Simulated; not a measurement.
# NdBAu2: a trial structure relaxed, part 2 of 3

The task: take a trial cell of NdBAu2 to zero force and stress.

DFT PBE, scalar-relativistic, plane waves, PAW; 4f electrons in the core of a trivalent norm-conserving potential.

### Step 3. Rough relaxation on the coarse mesh

input.yaml: that of step 2 with these lines changed.

```diff
@@ -30 +30,6 @@
   eigenvalues: true
+relax:
+  adjacent_minimum: "off"
+  f_tol: 0.04
+  max_steps: 70
+  cell: { stress_tol: 0.4 }
```

Run with:

```
$ dft run input.yaml --threads 1 --pin off --max-ram 2560MiB --backend cpu --events-out ev --progress --plain --runs-dir out
```

Log:

```text
Warning: RAYON_NUM_THREADS=1 ignored (pool sized by the plan → 1); use --threads N
Nd: read from a norm-conserving record beside PAW files; such a site has no one-centre terms, and under a hybrid no exact exchange with its core (scaled_semilocal), whatever hamiltonian.pseudopotentials.frozen_core_exchange says
Engine: dft, aarch64-unknown-linux-gnu
Pseudopotentials: kind: paw
Pseudopotential: Nd, nc, valence charge 11, recommended cutoff 653.07327 eV (normal), <dir>
Pseudopotential: B, paw, valence charge 3, recommended cutoff 420 eV (normal), B.paw
Pseudopotential: Au, paw, valence charge 19, recommended cutoff 420 eV (normal), Au.paw
Functional definition: PBE
  parameter kappa = 0.804
  parameter beta = 0.06672455060314922
  exchange = pbe_x(kappa = kappa, mu = beta*pi^2/3)
  correlation = pbe_c(beta = beta)
Crystal: 8 atoms, lattice volume = 142.188 Å³
Basis set: ecut = 660 eV, 5477 PW (Γ), exchange–correlation on 72×72×150 points (8 copies of the dense FFT grid, shifted against one another)
Bands: 63, of which v1, the nominal top of the filled ones, is band 52 counted from 1 (51 counted from 0)
Symmetry: 16 space group operations
Space group: P4/nmm (ITA 129), of the structure as read, at distance tolerance 5.2e-5 Å
k-points: 12 of 32
Non-local potential: Nd, projectors of the file, l = 0: 2, l = 1: 2, l = 2: 2, l = 3: 1
Non-local potential: B, projectors of the file, l = 0: 2, l = 1: 2, l = 2: 1
Non-local potential: Au, projectors of the file, l = 0: 3, l = 1: 2, l = 2: 2, l = 3: 1
PAW form: soft (Blöchl's): semilocal exchange-correlation on the pseudo side does not see the compensation charge
PAW one-centre angular grid: B, 110 points (default); XC on 64 Gauss nodes
PAW one-centre angular grid: Au, 590 points (default); XC on 64 Gauss nodes
Initial density: superposition of atomic densities (chi_scale 0.1, normalization cell, long waves kept (reshape's long-wave potential 0.20 eV rms))
Initial wavefunctions: pseudopotential atomic-orbital guess
Functional: x = pbe(κ = 0.804, μ = 0.2195149727645171), c = pbe(β = 0.06672455060314922)
SCF iter   1: F=—  HF=-55019.027875 eV  |F-HF|=—  |Δ(HF+E_count)|=         —  Δρ=2.68e-1  dr2=3.07e2  ethr=3.10e-3  ⟨swp⟩=5.7  Hψ=2555  notcnv=0
preconditioner: auto → Kerker (q_TF=auto, 2.590 Å⁻¹)  [metal: Δε(μ)=0.028 eV  Ē_g=8.825 eV  σ=0.100 eV  W_gap=0.16  n_scr=38 (ndim 8)  ℏωp=25.7 eV  f_vac=0.000  D(μ)=8.13/eV (n_scr^D=76)]
SCF iter   2: F=—  HF=-54997.937210 eV  |F-HF|=—  |Δ(HF+E_count)|=    2.11e1  Δρ=1.12e-1  dr2=6.46e1  ethr=3.10e-3  ⟨swp⟩=3.0  Hψ=1644  notcnv=0  defer=31
SCF iter   3: F=—  HF=-54992.044600 eV  |F-HF|=—  |Δ(HF+E_count)|=    5.89e0  Δρ=4.38e-2  dr2=1.65e1  ethr=3.10e-3  ⟨swp⟩=3.2  Hψ=1402  notcnv=0  defer=33
SCF iter   4: F=—  HF=-54990.429154 eV  |F-HF|=—  |Δ(HF+E_count)|=    1.62e0  Δρ=2.05e-2  dr2=4.93e0  ethr=3.10e-3  ⟨swp⟩=2.8  Hψ=1032  notcnv=0  defer=49
SCF iter   5: F=—  HF=-54989.745023 eV  |F-HF|=—  |Δ(HF+E_count)|=   6.84e-1  Δρ=6.74e-3  dr2=3.09e-1  ethr=3.10e-3  ⟨swp⟩=2.8  Hψ=976  notcnv=0  defer=50
SCF iter   6: F=—  HF=-54989.718282 eV  |F-HF|=—  |Δ(HF+E_count)|=   2.67e-2  Δρ=4.15e-3  dr2=6.22e-2  ethr=2.97e-4  ⟨swp⟩=1.8  Hψ=882  notcnv=0  defer=50
SCF iter   7: F=—  HF=-54989.724962 eV  |F-HF|=—  |Δ(HF+E_count)|=   6.68e-3  Δρ=4.91e-3  dr2=1.83e-1  ethr=5.98e-5  ⟨swp⟩=2.0  Hψ=851  notcnv=0  defer=50  recentre
SCF iter   8: F=—  HF=-54989.713793 eV  |F-HF|=—  |Δ(HF+E_count)|=   1.12e-2  Δρ=6.56e-4  dr2=8.87e-4  ethr=5.98e-5  ⟨swp⟩=1.2  Hψ=820  notcnv=0  defer=50
SCF iter   9: F=—  HF=-54989.713616 eV  |F-HF|=—  |Δ(HF+E_count)|=   1.77e-4  Δρ=1.68e-4  dr2=6.63e-5  ethr=8.53e-7  ⟨swp⟩=2.0  Hψ=1086  notcnv=0  defer=50
SCF iter  10: F=—  HF=-54989.713556 eV  |F-HF|=—  |Δ(HF+E_count)|=   5.97e-5  Δρ=4.35e-5  dr2=4.90e-6  ethr=6.37e-8  ⟨swp⟩=2.2  Hψ=1094  notcnv=0  defer=50
SCF iter  11: F=—  HF=-54989.713556 eV  |F-HF|=—  |Δ(HF+E_count)|=   2.34e-7  Δρ=1.05e-5  dr2=3.68e-7  ethr=4.71e-9  ⟨swp⟩=2.0  Hψ=1081  notcnv=0  defer=50
SCF iter  12: F=—  HF=-54989.713556 eV  |F-HF|=—  |Δ(HF+E_count)|=   1.33e-8  Δρ=6.71e-6  dr2=2.61e-7  ethr=9.62e-11  ⟨swp⟩=12.9  Hψ=3544  notcnv=0
SCF iter  13: F=-54989.713556 eV  HF=-54989.713556 eV  |F-HF|=3.13e-8  |Δ(HF+E_count)|=   1.27e-8  Δρ=2.47e-6  dr2=3.55e-8  ethr=9.62e-11  ⟨swp⟩=3.0  Hψ=2341  notcnv=0
SCF 1 converged in 13 iterations: F = -54989.713556 eV  dr2 = 3.55e-8
relax step   1: F+E_penalty+E_count = -54989.71355604 eV  Δ(F+E_penalty+E_count) = +0.000e0 eV  max|allowed force component| = 2.058e0 eV/Å  Δτ_max = 0.0000 Å  P = +7.333 GPa  Ω = 142.188 Å³  (13 SCF iters, dr2 threshold 1.00e-7 eV, accepted)
Crystal: 8 atoms, lattice volume = 153.896 Å³
Basis set: ecut = 660 eV, 5949 PW (Γ), exchange–correlation on 72×72×150 points (8 copies of the dense FFT grid, shifted against one another)
Initial density: handed on by an earlier stage of this run
Initial wavefunctions: those handed on with the density
iter 1 solved again at ethr=1.74e-3 eV; its pass at ethr=3.10e-3 eV (dr2=1.81e0 eV) is discarded
SCF iter   1: F=—  HF=-54991.085993 eV  |F-HF|=—  |Δ(HF+E_count)|=         —  Δρ=2.52e-2  dr2=1.82e0  ethr=1.74e-3  ⟨swp⟩=1.1  Hψ=3856  notcnv=0
preconditioner: auto → Resta (q_TF=auto, 2.556 Å⁻¹)  ε∞=7.3  [insulator: Δε(μ)=0.188 eV  Ē_g=9.863 eV  σ=0.100 eV  W_gap=0.82  n_scr=38 (ndim 8)  ℏωp=24.7 eV  f_vac=0.000  D(μ)=1.34/eV (n_scr^D=2)  ε∞_Penn≈7.3]
SCF iter   2: F=—  HF=-54990.724859 eV  |F-HF|=—  |Δ(HF+E_count)|=   3.61e-1  Δρ=1.19e-2  dr2=2.26e-1  ethr=1.74e-3  ⟨swp⟩=2.7  Hψ=1127  notcnv=0  defer=1
preconditioner: auto → Kerker (q_TF=auto, 2.556 Å⁻¹)  [metal: Δε(μ)=0.021 eV  Ē_g=9.735 eV  σ=0.100 eV  W_gap=0.12  n_scr=38 (ndim 8)  ℏωp=24.7 eV  f_vac=0.000  D(μ)=5.53/eV (n_scr^D=38)]
SCF iter   3: F=—  HF=-54990.674945 eV  |F-HF|=—  |Δ(HF+E_count)|=   4.99e-2  Δρ=4.83e-3  dr2=4.79e-2  ethr=2.18e-4  ⟨swp⟩=2.1  Hψ=1031  notcnv=0  defer=3
SCF iter   4: F=—  HF=-54990.665091 eV  |F-HF|=—  |Δ(HF+E_count)|=   9.85e-3  Δρ=1.14e-3  dr2=4.80e-3  ethr=4.61e-5  ⟨swp⟩=2.7  Hψ=1178  notcnv=0  defer=3
SCF iter   5: F=—  HF=-54990.664309 eV  |F-HF|=—  |Δ(HF+E_count)|=   7.82e-4  Δρ=5.12e-4  dr2=9.61e-4  ethr=4.62e-6  ⟨swp⟩=2.2  Hψ=1077  notcnv=0  defer=3
SCF iter   6: F=—  HF=-54990.664217 eV  |F-HF|=—  |Δ(HF+E_count)|=   9.19e-5  Δρ=1.89e-4  dr2=9.01e-5  ethr=9.24e-7  ⟨swp⟩=2.2  Hψ=1117  notcnv=0  defer=3
SCF iter   7: F=—  HF=-54990.664165 eV  |F-HF|=—  |Δ(HF+E_count)|=   5.17e-5  Δρ=4.54e-5  dr2=5.09e-6  ethr=8.66e-8  ⟨swp⟩=2.2  Hψ=1114  notcnv=0  defer=33
SCF iter   8: F=—  HF=-54990.664166 eV  |F-HF|=—  |Δ(HF+E_count)|=   9.11e-7  Δρ=2.01e-5  dr2=1.48e-6  ethr=7.69e-10  ⟨swp⟩=10.8  Hψ=3388  notcnv=0
SCF iter   9: F=-54990.664165 eV  HF=-54990.664166 eV  |F-HF|=5.37e-7  |Δ(HF+E_count)|=   3.36e-8  Δρ=1.02e-5  dr2=5.97e-7  ethr=7.69e-10  ⟨swp⟩=4.0  Hψ=2349  notcnv=0
the search or the solves at the SCF's close seem to have found levels that the self-consistency loop had missed (the run counts 1). By its estimate they hold under 1e-12 electrons; where the run keeps them, the occupations were computed again with them
SCF 2 converged in 9 iterations: F = -54990.664165 eV  dr2 = 5.97e-7
relax step   2: F+E_penalty+E_count = -54990.66416545 eV  Δ(F+E_penalty+E_count) = -9.506e-1 eV  max|allowed force component| = 9.258e-1 eV/Å  Δτ_max = 0.1966 Å  P = -0.077 GPa  Ω = 153.896 Å³  energy of the carried Pulay correction = -2.898e-4 eV  (9 SCF iters, dr2 threshold 8.00e-7 eV, accepted)
Crystal: 8 atoms, lattice volume = 156.814 Å³
Basis set: ecut = 660 eV, 6053 PW (Γ), exchange–correlation on 72×72×150 points (8 copies of the dense FFT grid, shifted against one another)
SCF iter   1: F=—  HF=-54991.389984 eV  |F-HF|=—  |Δ(HF+E_count)|=         —  Δρ=2.56e-2  dr2=3.82e0  ethr=3.10e-3  ⟨swp⟩=7.1  Hψ=2944  notcnv=0  defer=3
preconditioner: auto → Kerker (q_TF=auto, 2.548 Å⁻¹)  [metal: Δε(μ)=0.034 eV  Ē_g=9.780 eV  σ=0.100 eV  W_gap=0.19  n_scr=46 (ndim 8)  ℏωp=24.5 eV  f_vac=0.000  D(μ)=4.55/eV (n_scr^D=38)]
SCF iter   2: F=—  HF=-54990.985387 eV  |F-HF|=—  |Δ(HF+E_count)|=   4.05e-1  Δρ=1.36e-2  dr2=1.33e0  ethr=3.10e-3  ⟨swp⟩=1.5  Hψ=895  notcnv=0  defer=8
SCF iter   3: F=—  HF=-54990.804161 eV  |F-HF|=—  |Δ(HF+E_count)|=   1.81e-1  Δρ=3.13e-3  dr2=8.83e-2  ethr=1.27e-3  ⟨swp⟩=2.1  Hψ=1058  notcnv=0  defer=52
SCF iter   4: F=—  HF=-54990.794808 eV  |F-HF|=—  |Δ(HF+E_count)|=   9.35e-3  Δρ=1.53e-3  dr2=1.18e-2  ethr=8.49e-5  ⟨swp⟩=1.1  Hψ=885  notcnv=0  defer=54
SCF iter   5: F=—  HF=-54990.792787 eV  |F-HF|=—  |Δ(HF+E_count)|=   2.02e-3  Δρ=6.17e-4  dr2=2.57e-3  ethr=1.14e-5  ⟨swp⟩=2.2  Hψ=1028  notcnv=0  defer=54
SCF iter   6: F=—  HF=-54990.792656 eV  |F-HF|=—  |Δ(HF+E_count)|=   1.32e-4  Δρ=4.03e-4  dr2=4.81e-4  ethr=2.47e-6  ⟨swp⟩=1.9  Hψ=863  notcnv=0  defer=54
SCF iter   7: F=—  HF=-54990.792540 eV  |F-HF|=—  |Δ(HF+E_count)|=   1.16e-4  Δρ=1.15e-4  dr2=3.17e-5  ethr=4.63e-7  ⟨swp⟩=2.0  Hψ=921  notcnv=0  defer=54
SCF iter   8: F=—  HF=-54990.792548 eV  |F-HF|=—  |Δ(HF+E_count)|=   8.07e-6  Δρ=3.94e-5  dr2=4.32e-6  ethr=3.04e-8  ⟨swp⟩=2.0  Hψ=985  notcnv=0  defer=54
SCF iter   9: F=-54990.792549 eV  HF=-54990.792549 eV  |F-HF|=1.55e-7  |Δ(HF+E_count)|=   1.39e-6  Δρ=1.34e-5  dr2=4.68e-7  ethr=7.69e-10  ⟨swp⟩=11.3  Hψ=3420  notcnv=0
SCF 3 converged in 9 iterations: F = -54990.792549 eV  dr2 = 4.68e-7
relax step   3: F+E_penalty+E_count = -54990.79254903 eV  Δ(F+E_penalty+E_count) = -1.284e-1 eV  max|allowed force component| = 6.744e-1 eV/Å  Δτ_max = 0.1945 Å  P = +0.547 GPa  Ω = 156.814 Å³  energy of the carried Pulay correction = -3.584e-4 eV  (9 SCF iters, dr2 threshold 8.00e-7 eV, accepted)
[... 13 lines left out ...]
relax step   4: F+E_penalty+E_count = -54990.83245885 eV  Δ(F+E_penalty+E_count) = -3.991e-2 eV  max|allowed force component| = 1.599e-1 eV/Å  Δτ_max = 0.0779 Å  P = -0.474 GPa  Ω = 156.413 Å³  energy of the carried Pulay correction = -3.491e-4 eV  (7 SCF iters, dr2 threshold 8.00e-7 eV, accepted)
[... 11 lines left out ...]
relax step   5: F+E_penalty+E_count = -54990.83682787 eV  Δ(F+E_penalty+E_count) = -4.369e-3 eV  max|allowed force component| = 5.933e-2 eV/Å  Δτ_max = 0.0028 Å  P = -0.087 GPa  Ω = 155.901 Å³  energy of the carried Pulay correction = -3.371e-4 eV  (6 SCF iters, dr2 threshold 8.00e-7 eV, accepted)
[... 11 lines left out ...]
relax step   6: F+E_penalty+E_count = -54990.83497450 eV  Δ(F+E_penalty+E_count) = +1.853e-3 eV  max|allowed force component| = 3.478e-2 eV/Å  Δτ_max = 0.0081 Å  P = -0.281 GPa  Ω = 156.099 Å³  energy of the carried Pulay correction = -3.417e-4 eV  (6 SCF iters, dr2 threshold 2.20e-7 eV, rejected (line search))
[... 13 lines left out ...]
relax step   7: F+E_penalty+E_count = -54990.83750631 eV  Δ(F+E_penalty+E_count) = -6.784e-4 eV  max|allowed force component| = 1.154e-2 eV/Å  Δτ_max = 0.0030 Å  P = -0.020 GPa  Ω = 155.861 Å³  energy of the carried Pulay correction = -3.362e-4 eV  (8 SCF iters, accepted)
Initial wavefunctions: pseudopotential atomic-orbital guess (no wavefunctions were taken with the density)
iter 1 solved again at ethr=1.31e-7 eV; its pass at ethr=3.10e-3 eV (dr2=1.37e-4 eV) is discarded
SCF iter   1: F=—  HF=-54990.813764 eV  |F-HF|=—  |Δ(HF+E_count)|=         —  Δρ=1.44e-3  dr2=5.64e-5  ethr=1.31e-7  ⟨swp⟩=4.0  Hψ=4662  notcnv=0
preconditioner: auto → Resta (q_TF=auto, 2.550 Å⁻¹)  ε∞=7.4  [insulator: Δε(μ)=0.187 eV  Ē_g=9.718 eV  σ=0.100 eV  W_gap=0.81  n_scr=46 (ndim 8)  ℏωp=24.5 eV  f_vac=0.000  D(μ)=2.06/eV (n_scr^D=8)  ε∞_Penn≈7.4]
SCF iter   2: F=—  HF=-54990.831879 eV  |F-HF|=—  |Δ(HF+E_count)|=   1.81e-2  Δρ=7.28e-4  dr2=1.41e-5  ethr=5.42e-8  ⟨swp⟩=2.0  Hψ=1061  notcnv=0
SCF iter   3: F=—  HF=-54990.837433 eV  |F-HF|=—  |Δ(HF+E_count)|=   5.55e-3  Δρ=2.15e-4  dr2=1.81e-6  ethr=1.35e-8  ⟨swp⟩=2.0  Hψ=1028  notcnv=0
SCF iter   4: F=—  HF=-54990.837909 eV  |F-HF|=—  |Δ(HF+E_count)|=   4.76e-4  Δρ=1.83e-5  dr2=1.42e-7  ethr=1.74e-9  ⟨swp⟩=2.2  Hψ=1026  notcnv=0
SCF iter   5: F=—  HF=-54990.837912 eV  |F-HF|=—  |Δ(HF+E_count)|=   3.20e-6  Δρ=3.45e-6  dr2=2.88e-8  ethr=1.37e-10  ⟨swp⟩=2.1  Hψ=1078  notcnv=0
SCF iter   6: F=—  HF=-54990.837912 eV  |F-HF|=—  |Δ(HF+E_count)|=   3.11e-8  Δρ=2.00e-6  dr2=1.21e-8  ethr=2.77e-11  ⟨swp⟩=2.1  Hψ=1021  notcnv=0
SCF iter   7: F=-54990.837912 eV  HF=-54990.837912 eV  |F-HF|=1.15e-9  |Δ(HF+E_count)|=   3.11e-9  Δρ=9.85e-7  dr2=3.45e-9  ethr=4.92e-12  ⟨swp⟩=3.2  Hψ=2683  notcnv=0
SCF 8 converged in 7 iterations: F = -54990.837912 eV  dr2 = 3.45e-9
relax step   8: F+E_penalty+E_count = -54990.83791196 eV  Δ(F+E_penalty+E_count) = -4.056e-4 eV  max|allowed force component| = 1.168e-2 eV/Å  Δτ_max = 0.0000 Å  P = -0.017 GPa  Ω = 155.861 Å³  stress off target by 8.73e-2 GPa  SCF on the basis re-selected at this cell (its energy is not comparable with the rows above)  (7 SCF iters)
basis re-selected at this cell: Δ(F+E_penalty+E_count) = -4.056e-4 eV, ΔP = +0.003 GPa vs the last step (what re-selecting the basis moved, of the pressure what is left beyond the Pulay correction that the steps carried, after the strain that the cell walked since its last selection, with what the two solves' SCF thresholds leave and, on support functions, any second-order correction that the steps lacked; it is no measure of the basis error at this ecutwfc). This SCF's stress stands 8.73e-2 GPa from its target on what of the cell is left free (relax.cell.stress_tol is 4.00e-1 GPa) and its largest allowed force component is 1.17e-2 eV/Å (relax.f_tol is 4.00e-2 eV/Å): within both
SCF converged after 7 iterations
Free energy (F): -54990.837912 eV
Harris-Foulkes:  -54990.837912 eV  (|F-HF|=1.15e-9)
Internal energy: -54990.827462 eV  (E = F + TS)
E sigma→0 (E₀):  -54990.832687 eV
Entropy (-TS):   -0.010450 eV (-1.306 meV/atom)
Fermi energy:    14.702852 eV
--- Per-component energies (eV) ---
  E_band       = -1332.186288
  E_kinetic    = 2987.866621
  E_local      = -10393.860888  (includes V_loc(G=0)·N_el)
  E_nonlocal   = 412.529963
  E_hartree    = 4322.775490
  E_xc         = -1486.717292
  E_vxc        = -1538.738722  (∫ρ·V_xc dr)
  E_paw        = -38978.245777  (= ΣΔE_a)
  E_vpaw       = -1445.539297  (= ΣTr[D̂ρ^β])
  E_aug_tail   = 0.000315  (compensation charges beyond the density's cutoff)
  E_ewald      = -11855.175895
  E_smearing   = -0.010450  (= −TS)
  E_closure    = 0.000000  (closes the sum)
  Σ components = -54990.837912   (vs F -54990.837912, Δ=0.00e0)
--- Forces (eV/Å), atoms counted from 1 ---
  atom   1  Nd    -0.00000000    -0.00000000    -0.00412099
  atom   2  Nd     0.00000000     0.00000000     0.00412099
  atom   3  B     -0.00000000    -0.00000000     0.00000000
  atom   4  B      0.00000000     0.00000000    -0.00000000
  atom   5  Au    -0.00000000    -0.00000000     0.00000000
  atom   6  Au     0.00000000     0.00000000    -0.00000000
  atom   7  Au     0.00000000     0.00000000     0.01167953
  atom   8  Au    -0.00000000    -0.00000000    -0.01167953
  max |Σ_I F_I| component: 9.71e-17 eV/Å
--- Stress (GPa, compression-positive) ---
        0.018705      -0.000000       0.000000
       -0.000000       0.018705      -0.000000
        0.000000      -0.000000      -0.087254
  P = ⅓ Tr σ = -0.0166 GPa (-0.166 kbar)
--- Band table (eV; the first three rows and the last of 12) ---
  k-point 0: bands = ["-92.0852", "-92.0849", "-90.6654", "-90.6609", "-43.5130", "-43.5130", "-43.5059", "-43.5059", "-43.4047", "-43.3999", "-42.1988", "-42.1861", "-42.0810", "-42.0810", "-42.0129", "-42.0129", "-23.2987", "-23.2953", "-4.6372", "-4.5422", "-4.3656", "-4.3656", "-4.3639", "-4.3639", "4.4399", "6.4489", "8.2473", "8.2473", "8.2988", "8.3592", "8.5395", "8.9684", "9.3565", "9.4109", "9.5342", "9.5342", "9.7371", "9.8384", "10.0714", "10.0714", "10.3490", "10.3918", "10.6877", "11.2417", "11.2417", "12.0684", "12.8933", "13.4229", "13.4229", "14.4368", "14.8004", "15.1234", "15.3197", "16.2416", "16.5153", "16.5153", "16.9123", "16.9123", "17.5755", "17.9872", "17.9872", "18.2387", "18.4838"]
  k-point 1: bands = ["-92.0852", "-92.0849", "-90.6654", "-90.6609", "-43.5130", "-43.5130", "-43.5059", "-43.5059", "-43.4047", "-43.3999", "-42.1988", "-42.1861", "-42.0810", "-42.0810", "-42.0129", "-42.0129", "-23.2971", "-23.2969", "-4.6062", "-4.5747", "-4.3686", "-4.3686", "-4.3609", "-4.3609", "4.4866", "6.4574", "7.8981", "8.2319", "8.2319", "8.5019", "8.7157", "8.9806", "9.3832", "9.4520", "9.5254", "9.5254", "9.5780", "9.7801", "9.8543", "10.1079", "10.1079", "10.7253", "11.2873", "11.2873", "11.5759", "12.0685", "12.8556", "12.8933", "13.3946", "13.3946", "14.8900", "15.2401", "15.7081", "15.7081", "16.1243", "17.4731", "17.4762", "17.4929", "17.4929", "18.2829", "18.2979", "18.4211", "19.1500"]
  k-point 2: bands = ["-92.0852", "-92.0850", "-90.6647", "-90.6616", "-43.5123", "-43.5119", "-43.5073", "-43.5069", "-43.4039", "-43.4005", "-42.1969", "-42.1879", "-42.0714", "-42.0711", "-42.0232", "-42.0229", "-23.2945", "-23.2921", "-4.6079", "-4.5383", "-4.4587", "-4.4586", "-4.3617", "-4.3605", "4.8820", "6.4162", "8.1237", "8.2022", "8.4572", "8.7142", "8.7949", "8.8531", "9.5529", "9.5931", "9.7759", "9.8028", "9.8227", "9.9783", "10.2026", "10.2581", "10.6136", "10.6924", "10.7061", "11.0387", "11.2493", "11.5817", "11.7598", "11.9894", "13.5963", "13.6319", "13.7462", "14.8267", "15.4941", "16.0659", "16.4432", "16.7787", "16.8987", "17.1731", "17.4715", "17.6099", "18.0702", "19.0022", "19.2669"]
  k-point 11: bands = ["-92.0851", "-92.0851", "-90.6631", "-90.6631", "-43.5144", "-43.5144", "-43.5055", "-43.5055", "-43.4023", "-43.4023", "-42.1923", "-42.1923", "-42.0877", "-42.0877", "-42.0073", "-42.0073", "-23.2832", "-23.2832", "-4.5349", "-4.5349", "-4.5237", "-4.5237", "-4.5144", "-4.5144", "6.6577", "6.6577", "7.6486", "7.6486", "8.9405", "8.9405", "9.3935", "9.3935", "9.4385", "9.4385", "9.7101", "9.7101", "9.9434", "9.9434", "10.6494", "10.6494", "10.7047", "10.7047", "10.7988", "10.7988", "11.2187", "11.2187", "11.4161", "11.4161", "13.3082", "13.3082", "13.4451", "13.4451", "14.6123", "14.6123", "16.1964", "16.1964", "16.4518", "16.4518", "18.3389", "18.3389", "19.3597", "19.3597", "20.6549"]
--- Relaxed structure (7 steps of the walk, 6 accepted, 1 SCFs on fresh bases) ---
  F+E_penalty+E_count = -54990.83791196 eV   max|allowed force component| = 1.168e-2 eV/Å   (the final SCF, on the basis selected at the relaxed cell)
  cell:  # Å, volume = 155.8615 Å³
    - [4.2294144106794, 3.368675291620723e-34, 2.170924076994984e-33]
    - [1.8714862731226242e-34, 4.2294144106794, 1.4971890184980991e-34]
    - [5.736416760639635e-33, 3.1868981997908313e-34, 8.713212625757691]
  atoms:
    - { symbol: Nd, position: [-2.4178033278706843e-33, 0.5, 0.7411723672521825] }
    - { symbol: Nd, position: [0.5, -4.7466084554240333e-35, 0.25882763274781756] }
    - { symbol: B, position: [0.5, 0.5, 0.5] }
    - { symbol: B, position: [8.475662481164154e-33, 5.345529420184391e-51, 0.5] }
    - { symbol: Au, position: [0.5, 0.5, 0.0] }
    - { symbol: Au, position: [-7.805204520940283e-33, -4.746608455424034e-35, 3.344899778272264e-35] }
    - { symbol: Au, position: [2.4474701244259698e-33, 0.5, 0.3965418919136506] }
    - { symbol: Au, position: [0.5, 9.493216910848069e-35, 0.6034581080863495] }
```

It took 2 min on 1 thread of Arm Neoverse V1, shared host; peak memory 0.53 GiB.

The steps of the relaxation:

```
step  energy from step 1 (eV/cell)  largest force component (eV/Å)  pressure (GPa)  volume (Å³)
   1                        0.0000                          2.0585            7.33       142.19
   2                       -0.9506                          0.9258           -0.08       153.90
   3                       -1.0790                          0.6744            0.55       156.81
   4                       -1.1189                          0.1599           -0.47       156.41
   5                       -1.1233                          0.0593           -0.09       155.90
   6                       -1.1214                          0.0348           -0.28       156.10
   7                       -1.1240                          0.0115           -0.02       155.86
   8                       -1.1244                          0.0117           -0.02       155.86
```

Step 1 is the start. Step 8 repeats the geometry before it on a plane-wave basis chosen anew for that cell, so its energy need not be comparable with the rows above. Step 6 was tried and not accepted.

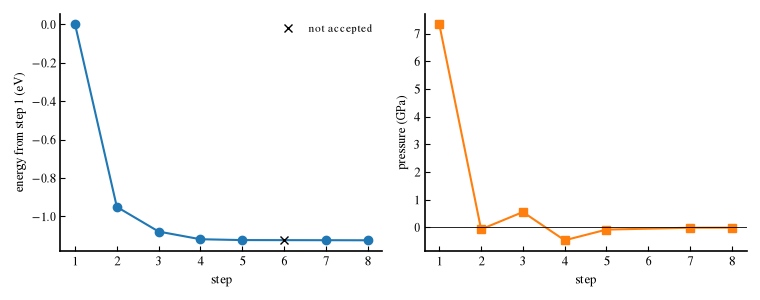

Energy and pressure along the relaxation.

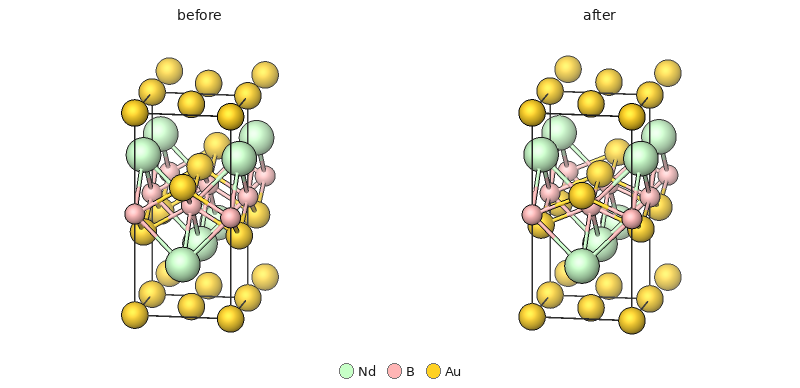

Before and after, at one scale.

|  | before | after | change |
| --- | --- | --- | --- |
| a (Å) | 4.057 | 4.229 | +4.2 % |
| b (Å) | 4.057 | 4.229 | +4.2 % |
| c (Å) | 8.637 | 8.713 | +0.9 % |
| volume (Å³/atom) | 17.77 | 19.48 | +9.6 % |
| shortest distance (Å) | 2.363 | 2.299 | -2.7 % |
| space group (0.01 Å) | P4/nmm | P4/nmm | same |

The run keeps the 16 symmetry operations of the start, so it could not have lowered the symmetry.

[end of part 2 of 3]
